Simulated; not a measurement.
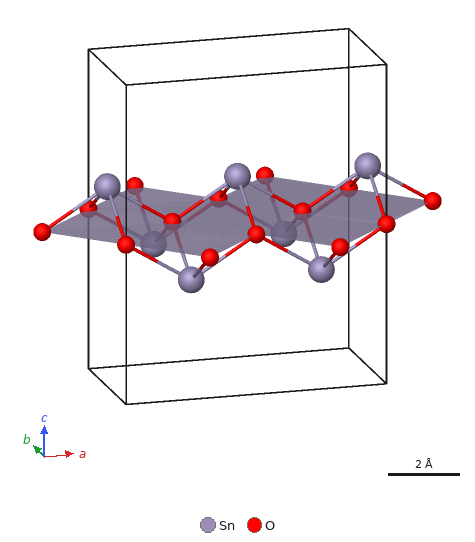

**Figure 1.** The structure as given in the input (polyhedral view of the 2 × 1 repeat of the cell, with the vacuum cut short, seen slightly off an axis; polyhedra are completed across the faces of the cell). An atom can appear more than once, as a periodic image.

Single-point calculation of SnO

- system: SnO (slab, 4 atoms in the cell)
- method: DFT, PBE, dispersion d3bj, plane waves, PAW, PAW set soft_1, no spin polarisation

The structure derives from an entry of the Crystallography Open Database.

What the program printed:
```
Engine: dft, aarch64-unknown-linux-gnu
Pseudopotentials: kind: paw
Pseudopotential: Sn, paw, valence charge 14, recommended cutoff 420 eV (normal), [file]
Pseudopotential: O, paw, valence charge 6, recommended cutoff 420 eV (normal), [file]
Functional definition: PBE
  parameter kappa = 0.804
  parameter beta = 0.06672455060314922
  exchange = pbe_x(kappa = kappa, mu = beta*pi^2/3)
  correlation = pbe_c(beta = beta)
Crystal: 4 atoms, lattice volume = 324.361 Å³
Basis set: ecut = 420 eV, 6355 PW (Γ), exchange–correlation on 54×54×300 points (8 copies of the dense FFT grid, shifted against one another)
Bands: 24, of which v1, the nominal top of the filled ones, is band 20 counted from 1 (19 counted from 0)
Symmetry: 8 space group operations
k-points: 10 of 49
Non-local potential: Sn, projectors of the file, l = 0: 2, l = 1: 2, l = 2: 2, l = 3: 1
Non-local potential: O, projectors of the file, l = 0: 2, l = 1: 2, l = 2: 1
PAW form: soft (Blöchl's): semilocal exchange-correlation on the pseudo side does not see the compensation charge
PAW one-centre angular grid: Sn, 590 points (default); XC on 64 Gauss nodes
PAW one-centre angular grid: O, 110 points (default); XC on 64 Gauss nodes
Initial density: superposition of atomic densities (neutral atoms: chi_scale 0, normalization atom)
Initial wavefunctions: pseudopotential atomic-orbital guess
Functional: x = pbe(κ = 0.804, μ = 0.2195149727645171), c = pbe(β = 0.06672455060314922)
SCF iter   1: F=—  HF=-13188.066803 eV  |F-HF|=—  |Δ(HF+E_count)|=         —  Δρ=6.56e-2  dr2=1.66e1  ethr=3.10e-3  p=-0.000 e·Å  D=-9.04e-8 V/Å  ΔV_dip=0.00 eV  dr2_dipole=8.21e-10  V_vac-E_F(+/−)=5.59/5.59 eV  ⟨swp⟩=7.4  Hψ=1200  notcnv=0
efield: sawtooth ramp at fractional position 0.7356 (placed from the atoms, in the widest stretch of the axis that holds none; the zero of the levels goes with the place), width 0.0400; the density the first Hamiltonian is built on has a dipole p = -0.000 e·Å; the dipole correction subtracts the counter field D = -9.04e-8 V/Å, which shifts the + side's vacuum level by +0.00 eV against the − side's; the planar-averaged density in the ramp window peaks in size at 1.3e-6 e/Å³
preconditioner: auto → Resta (q_TF=auto, 1.925 Å⁻¹)  ε∞=1.5  [insulator: Δε(μ)=3.856 eV  Ē_g=18.173 eV  σ=0.050 eV  W_gap=1.00  n_scr=40 (ndim 8)  ℏωp=13.0 eV  f_vac=0.701  D(μ)=0.00/eV (n_scr^D=0)  ε∞_Penn≈1.5  vacuum switching on, ρ_ref=2.4e-2 e/Å³]
SCF iter   2: F=—  HF=-13185.885118 eV  |F-HF|=—  |Δ(HF+E_count)|=    2.18e0  Δρ=5.88e-2  dr2=1.00e1  ethr=3.10e-3  p=-0.000 e·Å  D=-6.94e-6 V/Å  ΔV_dip=0.00 eV  dr2_dipole=3.07e-9  V_vac-E_F(+/−)=2.65/2.65 eV  ⟨swp⟩=5.1  Hψ=774  notcnv=0
SCF iter   3: F=—  HF=-13184.040376 eV  |F-HF|=—  |Δ(HF+E_count)|=    1.84e0  Δρ=1.02e-2  dr2=3.65e-1  ethr=3.10e-3  p=0.000 e·Å  D=1.42e-6 V/Å  ΔV_dip=-0.00 eV  dr2_dipole=2.65e-11  V_vac-E_F(+/−)=4.19/4.19 eV  ⟨swp⟩=4.5  Hψ=682  notcnv=0
SCF iter   4: F=—  HF=-13184.006012 eV  |F-HF|=—  |Δ(HF+E_count)|=   3.44e-2  Δρ=4.44e-3  dr2=1.13e-1  ethr=9.12e-4  p=-0.000 e·Å  D=-4.63e-6 V/Å  ΔV_dip=0.00 eV  dr2_dipole=6.94e-10  V_vac-E_F(+/−)=3.61/3.61 eV  ⟨swp⟩=2.6  Hψ=413  notcnv=0
SCF iter   5: F=—  HF=-13183.986883 eV  |F-HF|=—  |Δ(HF+E_count)|=   1.91e-2  Δρ=1.73e-3  dr2=1.77e-2  ethr=2.84e-4  p=0.000 e·Å  D=3.63e-6 V/Å  ΔV_dip=-0.00 eV  dr2_dipole=1.73e-10  V_vac-E_F(+/−)=3.77/3.77 eV  ⟨swp⟩=2.8  Hψ=327  notcnv=0
SCF iter   6: F=—  HF=-13183.983933 eV  |F-HF|=—  |Δ(HF+E_count)|=   2.95e-3  Δρ=6.62e-4  dr2=2.26e-3  ethr=4.44e-5  p=-0.000 e·Å  D=-1.78e-5 V/Å  ΔV_dip=0.00 eV  dr2_dipole=6.51e-9  V_vac-E_F(+/−)=3.89/3.89 eV  ⟨swp⟩=2.5  Hψ=381  notcnv=0
SCF iter   7: F=—  HF=-13183.983531 eV  |F-HF|=—  |Δ(HF+E_count)|=   4.02e-4  Δρ=2.81e-4  dr2=4.48e-4  ethr=5.65e-6  p=0.000 e·Å  D=1.28e-5 V/Å  ΔV_dip=-0.00 eV  dr2_dipole=3.29e-9  V_vac-E_F(+/−)=3.88/3.88 eV  ⟨swp⟩=2.5  Hψ=383  notcnv=0
SCF iter   8: F=—  HF=-13183.983437 eV  |F-HF|=—  |Δ(HF+E_count)|=   9.38e-5  Δρ=5.02e-5  dr2=1.43e-5  ethr=1.12e-6  p=-0.000 e·Å  D=-2.46e-5 V/Å  ΔV_dip=0.00 eV  dr2_dipole=1.30e-8  V_vac-E_F(+/−)=3.87/3.87 eV  ⟨swp⟩=2.0  Hψ=298  notcnv=0
SCF iter   9: F=—  HF=-13183.983347 eV  |F-HF|=—  |Δ(HF+E_count)|=   9.01e-5  Δρ=5.17e-6  dr2=3.99e-7  ethr=3.58e-8  p=0.000 e·Å  D=6.66e-5 V/Å  ΔV_dip=-0.00 eV  dr2_dipole=9.40e-8  V_vac-E_F(+/−)=3.87/3.87 eV  ⟨swp⟩=2.5  Hψ=383  notcnv=0
SCF iter  10: F=-13183.983347 eV  HF=-13183.983347 eV  |F-HF|=1.67e-8  |Δ(HF+E_count)|=   6.44e-8  Δρ=2.33e-6  dr2=2.46e-8  ethr=2.50e-10  p=-0.000 e·Å  D=-4.63e-6 V/Å  ΔV_dip=0.00 eV  dr2_dipole=4.39e-10  V_vac-E_F(+/−)=3.87/3.87 eV  ⟨swp⟩=9.4  Hψ=1422  notcnv=0
SCF 1 converged in 10 iterations: F = -13183.983347 eV  dr2 = 2.46e-8
  greatest PAW one-centre occupation: 0.993 electrons in one spin orbital (limit 2), on the Sn atom at site 0 (counted from 0), in its partial waves of l = 2
```

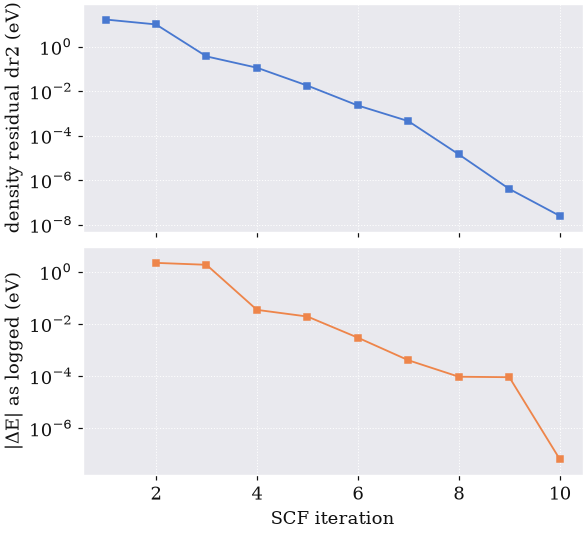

**Figure 2.** Convergence of the self-consistent field: density residual dr2 and size of the energy change against the SCF iteration. The residual falls at every step.

```
SCF converged after 10 iterations
Free energy (F): -13183.983347 eV
Harris-Foulkes:  -13183.983347 eV  (|F-HF|=1.67e-8)
Internal energy: -13183.983347 eV  (E = F + TS)
E sigma→0 (E₀):  -13183.983347 eV
Fermi energy:    -0.791163 eV
Dipole field:    D = 0.000017 V/Å  (p = 0.000031 e·Å, saw-weighted, corrected)
Work function:   Φ+ = 3.8718 eV   Φ− = 3.8722 eV
Levels:          The Fermi level and band energies are counted from a zero that moves with the ramp; work functions are not
--- Per-component energies (eV) ---
  E_band       = -618.304633
  E_kinetic    = 670.834920
  E_local      = -28208.856136  (includes V_loc(G=0)·N_el)
  E_nonlocal   = 394.991331
  E_hartree    = 13798.974352
  E_xc         = -393.972922
  E_vxc        = -341.600365  (∫ρ·V_xc dr)
  E_paw        = -9063.102660  (= ΣΔE_a)
  E_vpaw       = -731.623253  (= ΣTr[D̂ρ^β])
  E_aug_tail   = 0.002094  (compensation charges beyond the density's cutoff)
  E_efield     = 0.000000  (sawtooth field / dipole correction)
  E_vefield    = 0.000000  (∫n·V_field dr)
  E_ewald      = 9617.694680
  E_disp       = -0.549007  (pairwise vdW)
  E_smearing   = -0.000000  (= −TS)
  E_closure    = -0.000000  (closes the sum)
  Σ components = -13183.983347   (vs F -13183.983347, Δ=0.00e0)
--- Forces (eV/Å), atoms counted from 1 ---
  atom   1  Sn    -0.00000000     0.00000000     0.00025656
  atom   2  O     -0.00000000     0.00000000    -0.00005070
  atom   3  O      0.00000000     0.00000000    -0.00005070
  atom   4  Sn     0.00000000     0.00000000    -0.00016575
  max |Σ_I F_I| component: 1.06e-5 eV/Å
--- Band table (eV; the first three rows and the last of 10) ---
  k-point 0: bands = ["-22.8956", "-22.5363", "-22.4926", "-22.4926", "-22.4832", "-22.4509", "-22.4461", "-22.4172", "-22.4110", "-22.4110", "-20.9611", "-18.4620", "-9.2092", "-6.9602", "-6.9602", "-6.0282", "-4.3798", "-3.9738", "-3.9738", "-2.3701", "0.8051", "0.8950", "2.9415", "2.9495"]
  k-point 1: bands = ["-22.8863", "-22.5363", "-22.4953", "-22.4920", "-22.4874", "-22.4769", "-22.4481", "-22.4397", "-22.4115", "-22.4027", "-20.7990", "-18.5574", "-9.1594", "-6.9549", "-6.8334", "-6.2921", "-4.6005", "-4.1507", "-3.9306", "-2.3449", "1.2603", "1.2861", "2.5019", "3.1688"]
  k-point 2: bands = ["-22.8601", "-22.6281", "-22.5012", "-22.4965", "-22.4916", "-22.4888", "-22.4405", "-22.4228", "-22.4143", "-22.3988", "-20.3881", "-18.8444", "-8.9891", "-7.0591", "-6.7914", "-6.4692", "-5.0058", "-4.6250", "-3.7200", "-2.3444", "1.4762", "1.7417", "2.2554", "2.8885"]
  k-point 9: bands = ["-22.8304", "-22.8161", "-22.5028", "-22.5022", "-22.4703", "-22.4694", "-22.4071", "-22.4042", "-22.3910", "-22.3895", "-19.4116", "-19.2818", "-9.7162", "-9.5838", "-6.3212", "-6.0932", "-3.5875", "-3.3555", "-3.0903", "-2.8742", "0.7462", "1.0071", "2.7994", "2.9465"]
```

This output came from the following input.

The input:
```yaml
crystal:
  lattice:
    - [3.8201708766, 0.0, 0.0]
    - [0.0, 3.8201708766, 0.0]
    - [0.0, 0.0, 22.2260720666]
  atoms:
    - { symbol: Sn, position: [0.5, 0.0, 0.2024649244] }
    - { symbol: O, position: [0.0, 0.0, 0.2556240257] }
    - { symbol: O, position: [0.5, 0.5, 0.2556240257] }
    - { symbol: Sn, position: [0.0, 0.5, 0.308783127] }
kpoints:
  mp_grid: { grid: [7, 7, 1] }
hamiltonian:
  xc: pbe
  pseudopotentials: { kind: paw, paw: { folder: soft_1 } }
  dispersion: d3bj
scf:
  occupations: { method: gaussian, width: 0.05 }
output:
  forces: true
  eigenvalues: true
efield:
  axis: 3
  dipole_correction: true
  ramp_width: 0.04
```

Command:
```bash
dft run input.yaml --threads 1 --pin off --max-ram 3072MiB --backend cpu --events-out ev --progress --plain --runs-dir out
```

Key numbers:

```json
{"quantity": "outcome", "value": "converged"}
{"quantity": "electrons treated", "value": "40"}
{"quantity": "free energy", "value": "−13183.9833 eV"}
{"quantity": "Fermi energy", "value": "−0.791 eV"}
{"quantity": "gap on the k-point mesh", "value": "3.07 eV"}
{"quantity": "largest force (length of the vector)", "value": "under 0.001 eV/Å"}
{"quantity": "hardware", "value": "1 thread of Arm Neoverse V1, 24 GiB of memory available, shared host"}
{"quantity": "wall time", "value": "9.3 s"}
{"quantity": "peak memory", "value": "0.41 GiB"}
```

Remarks:

Settings chosen away from the usual ones: basis.ecutwfc removed.
